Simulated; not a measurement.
## Electronic structure of K3NaS2 in real space

The calculation's input:

```
crystal:
  lattice:
    - [5.1162592009, 0.1237844576, 0.1237844576]
    - [-2.4509291156, 4.3689182115, 0.0453082561]
    - [0.1700622149, 0.1700622149, 7.0290114672]
  atoms:
    - { symbol: K, position: [0.6666666667, 0.3333333333, 0.7487917724] }
    - { symbol: K, position: [0.6666666667, 0.3333333333, 0.2512082276] }
    - { symbol: K, position: [0.3333333333, 0.6666666667, 0.0] }
    - { symbol: Na, position: [0.0, 0.0, 0.5] }
    - { symbol: S, position: [0.3333333333, 0.6666666667, 0.5] }
    - { symbol: S, position: [0.0, 0.0, 0.0] }
basis:
  ecutwfc: 520.0
kpoints:
  mp_grid: { grid: [6, 6, 4] }
hamiltonian:
  xc: lda
scf:
  occupations: { method: gaussian, width: 0.05 }
output:
  forces: true
  stress: true
  eigenvalues: true
  write_density: true
  write_potential: true
  elf: true
  volumetric_format: npy
```

Launched as:

```sh
dft run input.yaml --threads 1 --pin off --max-ram 2048MiB --backend cpu --events-out ev --progress --plain --runs-dir out
```

Below, planes, directions and counts refer to the conventional cell (a = 5.01 Å, b = 5.12 Å, c = 7.03 Å, α = 92.80°, β = 91.05°, γ = 117.88°).

Space group P1; a structure from a database of computed crystals, not necessarily the ambient phase; changed on purpose from its base cell (equal engineering shear yz, xz and xy +0.0500, equal normal strain along x, y and z +0.0333); computed pressure about −2 GPa in this cell.

The calculation used an electronic-structure code, DFT LDA, scalar-relativistic, plane waves, PAW.

Core electrons are frozen (PAW), and the valence fields are smoothed inside the atomic spheres.

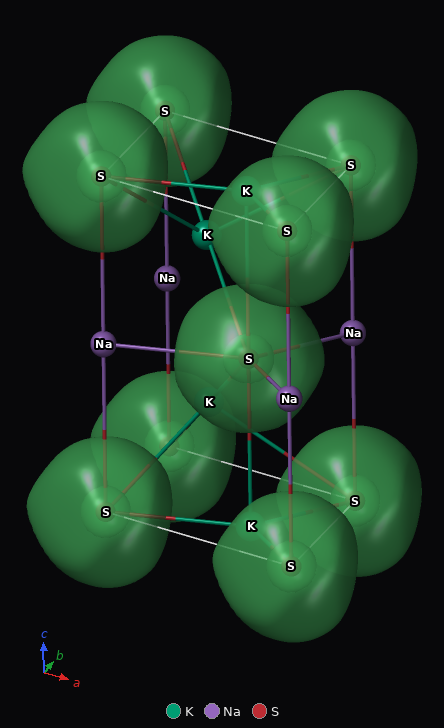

Figure 1. Isosurface of the ELF at 0.65 (green), seen slightly off an axis. Core shells and regions of very low density are left out. Sticks mark near contacts.

Describe the localisation domains.

The ELF exceeds this value in two regions wrapped around S (the valence shell of each), counted in one cell of 6 atoms. Regions shared between cells count once. Along the contacts the grid gives the following. Na–S (2.89 Å): the ELF peaks at about 0.85 in the valence shell of S, 0.9 Å from its nucleus, and falls to about 0 next to Na; a largely ionic contact. K–S (2.89 Å): the ELF peaks at about 0.85 in the valence shell of S, 0.8 Å from its nucleus, and drops to about 0.10 between the two atoms (an ionic contact with no shared pair).

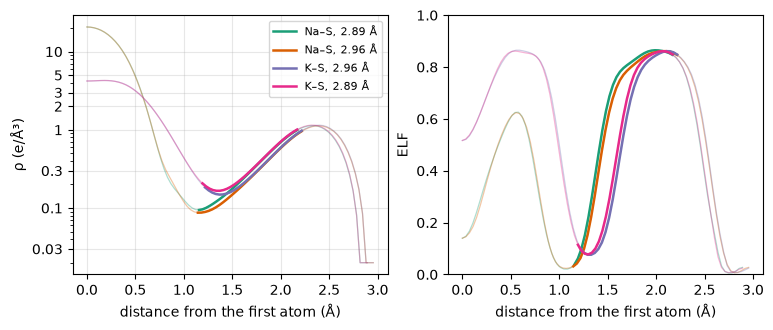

Figure 2. Valence electron density and electron localisation function along straight lines between neighbouring atoms. Thin, pale parts lie inside the atomic spheres.

What can be read from the curves?

Na–S (2.89 Å): ρ is about 0.15 e/Å³ halfway; the ELF peaks at about 0.85 in the valence shell of S, 0.9 Å from its nucleus, and falls to about 0 next to Na (a closed-shell, largely ionic contact).
Na–S (2.96 Å): ρ is about 0.14 e/Å³ halfway; the ELF peaks at about 0.85 in the valence shell of S, 0.8 Å from its nucleus, and falls to about 0 next to Na (a largely ionic contact).
K–S (2.96 Å): ρ at the midpoint is about 0.16 e/Å³; the ELF peaks at about 0.85 in the valence shell of S, 0.8 Å from its nucleus, and drops to about 0.10 between the two atoms: a closed-shell, largely ionic contact.
K–S (2.89 Å): ρ at the midpoint is about 0.18 e/Å³; the ELF peaks at about 0.85 in the valence shell of S, 0.8 Å from its nucleus, and drops to about 0.10 between the two atoms; an ionic contact with no shared pair.

Metal or insulator at this level of theory?

It is gapped, with a Kohn–Sham gap of 1.7 eV on the k-point mesh (the band edges may lie off the mesh, which would make the gap smaller).

The LDA single point behind this (6 atoms in its input) took 22 s of wall time on one thread of Intel Xeon 6975P-C (Granite Rapids), with a peak memory of 0.66 GiB. The host was shared with other jobs. The program was a development build.
